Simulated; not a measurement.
HoSi₂Ir₂

Input file:

```
crystal:
  lattice:
    - [-2.021, 2.021, 4.8535]
    - [2.021, -2.021, 4.8535]
    - [2.021, 2.021, -4.8535]
  atoms:
    - { symbol: Ir, position: [0.25, 0.75, 0.5], spin: 0.6 }
    - { symbol: Ir, position: [0.75, 0.25, 0.5], spin: 0.6 }
    - { symbol: Ho, position: [0.0, 0.0, 0.0], spin: 4.0 }
    - { symbol: Si, position: [0.625, 0.625, 0.0] }
    - { symbol: Si, position: [0.375, 0.375, 0.0] }
hamiltonian:
  xc: revpbe
  pseudopotentials: { kind: paw }
  dispersion: d3bj
magnetization:
  spin_polarized: true
kpoints:
  mp_grid: { grid: [9, 9, 9] }
scf:
  occupations: { method: fermi_dirac, width: 0.05 }
output:
  forces: true
  stress: true
  write_density: true
  write_potential: true
  elf: true
  volumetric_format: npy
relax:
  f_tol: 0.01
  max_steps: 40
  cell: { stress_tol: 0.05 }
```

Run with:

```sh
dft run input.yaml --threads 2 --pin off --max-ram 5632MiB --backend cpu --events-out ev --progress --plain --runs-dir out
```

Below, planes, directions and counts refer to the conventional cell (a = 4.03 Å, b = 4.03 Å, c = 9.82 Å, α = 90.00°, β = 90.00°, γ = 90.00°).

The fields are those of the run's last geometry, not of the input's.

Space group I4/mmm; the SCF solution may not be the lowest one; no Hubbard U on the f states and no spin–orbit coupling; spin-polarised.

All numbers below come from an electronic-structure code, Kohn-Sham DFT of a periodic cell, revPBE with D3(BJ), built-in PAW.

Core electrons are frozen (PAW), and the valence fields are smoothed inside the atomic spheres.

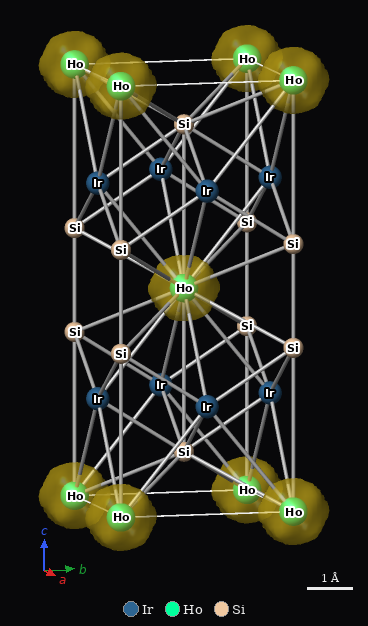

Figure 1. Isosurface of the spin density at +0.3 e/Å³ (yellow), seen slightly off an axis. Sticks mark near contacts.

> Where is the spin, and how is it ordered?

The spin density sits on Ho: +3.6 μB (×2) in one cell of 10 atoms: parallel moments, as they must be, since the calculation's own cell holds one magnetic site. The cell of the calculation (5 atoms) carries 3.7 μB of net spin moment.

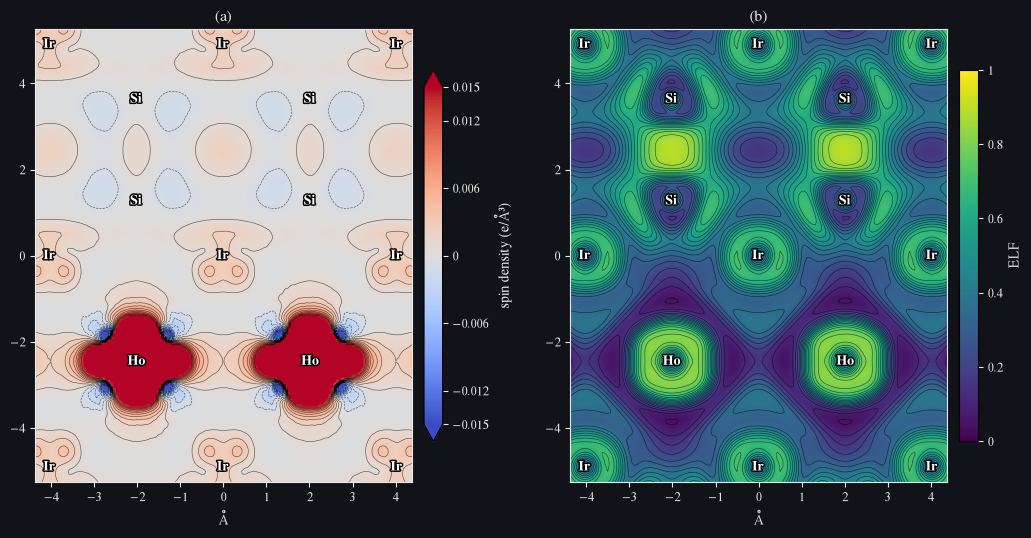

Figure 2. (a) spin density; (b) ELF on the (100) plane of the conventional cell.

> Interpret the plot.

The section cuts through Ir, Ho and Si sites. Si–Si (2.36 Å): the ELF peaks at about 0.90 between the atoms. Si–Ir (2.38 Å): the ELF peaks at about 0.65 in the valence shell of Si, 0.9 Å from its nucleus, and is about 0.45 at the midpoint. Ho–Ir (3.18 Å): the ELF is about 0.20 at the midpoint (no shared electron pair shows on this line). The features right at Ir and Ho lie inside the PAW spheres, where the map follows smoothed inner orbitals and isn't to be read closely.

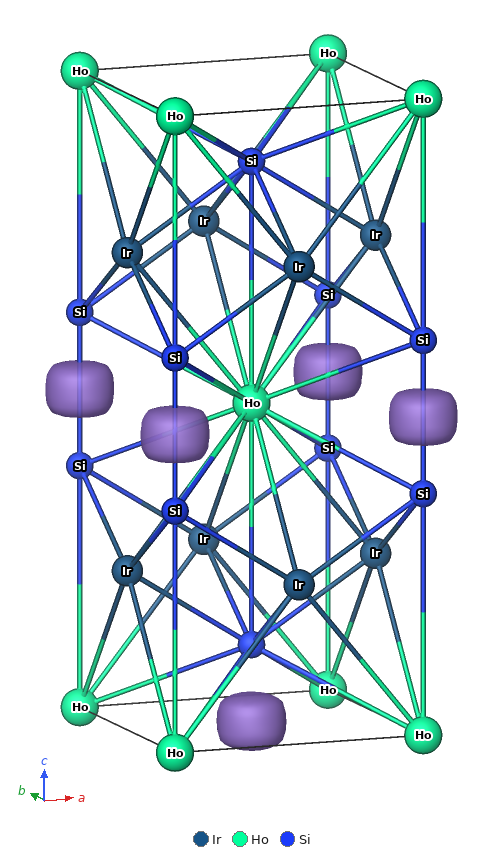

Figure 3. Isosurface of the ELF at 0.8 (purple), seen slightly off an axis. Only the valence region is drawn (cores and ρ < 0.01 e/Å³ removed). Sticks mark near contacts.

> What do the ELF domains correspond to?

The surface consists of two regions between bonded Si–Si atoms, counted in one cell of 10 atoms. Regions shared between cells count once.

Time and hardware: the revPBE+D3(BJ) cell relaxation behind this (5 atoms in its input) took 81 s of wall time on 2 threads of Intel Xeon Platinum 8559C (Emerald Rapids), with a peak memory of 0.88 GiB. The host was shared, and the program was a development build.
